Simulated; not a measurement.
# Charge states of Co_Al in Al₂O₃

Co on an Al site (Co_Al) in Al₂O₃ (R3̄c), in a supercell of 80 atoms, by PBEsol. Formation energies are given with chemical potentials of the pure elements. For Al that is the Al-rich limit. Other conditions shift all charge states alike, by an amount that depends on the compounds of Co too. Each straight piece belongs to one charge state, whose charge is the slope; dots mark the transition levels.

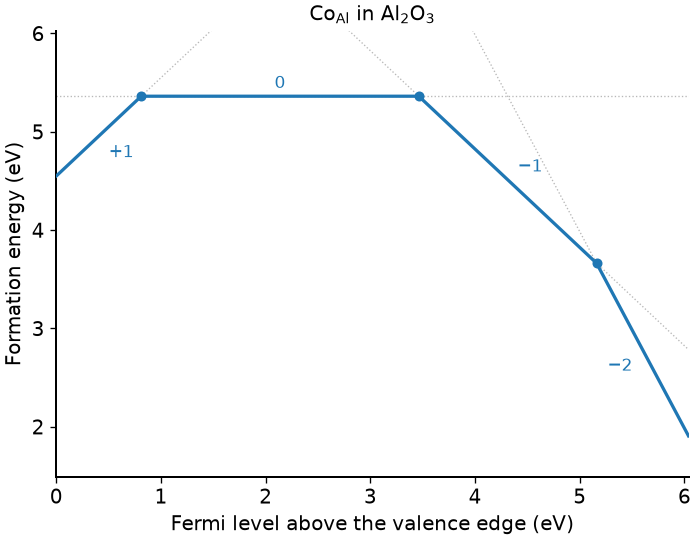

As the Fermi level rises through the gap, the lowest state goes +1 → 0 → −1 → −2. The transition levels are ε(+1/0) = 0.81 eV, ε(0/−1) = 3.46 eV and ε(−1/−2) = 5.16 eV, counted from the valence edge.

Charge states from +1 to −2 were run. The corrections for finite cell size reach 0.74 eV. PBEsol gives a gap of 6.04 eV, probably less than the measured one, and it can misplace deep levels by an eV or more. The chemical potential of Co is that of the pure element; where a compound with the host's elements holds it more firmly, the true limit is lower, which raises all these energies alike and leaves the levels alone.

Values given without a source come from calculations.

Measured cost of this study's runs, whether or not they are used above, all on 4 threads of Arm Neoverse V1, shared host:

| run | level | formula | atoms | charge | k-mesh | cutoff | runs | wall time |
| --- | --- | --- | --- | --- | --- | --- | --- | --- |
| relaxation of atoms | PBEsol | Al31CoO48 | 80 | -2 to 0 | 1×1×1 | 420 eV | 2 | 52 s to 3.2 min each |
| relaxation of atoms | PBEsol, spin-polarised | Al31CoO48 | 80 | -2 to +1 | 1×1×1 | 420 eV | 8 | 1.9 to 9.2 min each |
| relaxation of atoms and bands | PBEsol | Al2O3 | 10 | 0 | 2×2×2 | 420 eV | 1 | 3 s |
| SCF, from a saved state | PBEsol | Al31CoO48 | 80 | -2 to 0 | 2×2×2 | 420 eV | 9 | 30 to 80 s each |
| SCF and fields at the nuclei, from a saved state | PBEsol, spin-polarised | Al31CoO48 | 80 | -2 to +1 | 2×2×2 | 420 eV | 8 | 2.4 to 28 min each |
| SCF and bands | PBEsol | Al2O3 | 10 | 0 | 4×4×4 | 420 eV | 1 | 3.3 s |
| place-levels (post-processing) | PBEsol | Al31CoO48 | 80 | 0 | – | – | 1 | 1.4 s |

Each time is that of one step. Some steps read the files of earlier runs, which need not all be listed here.
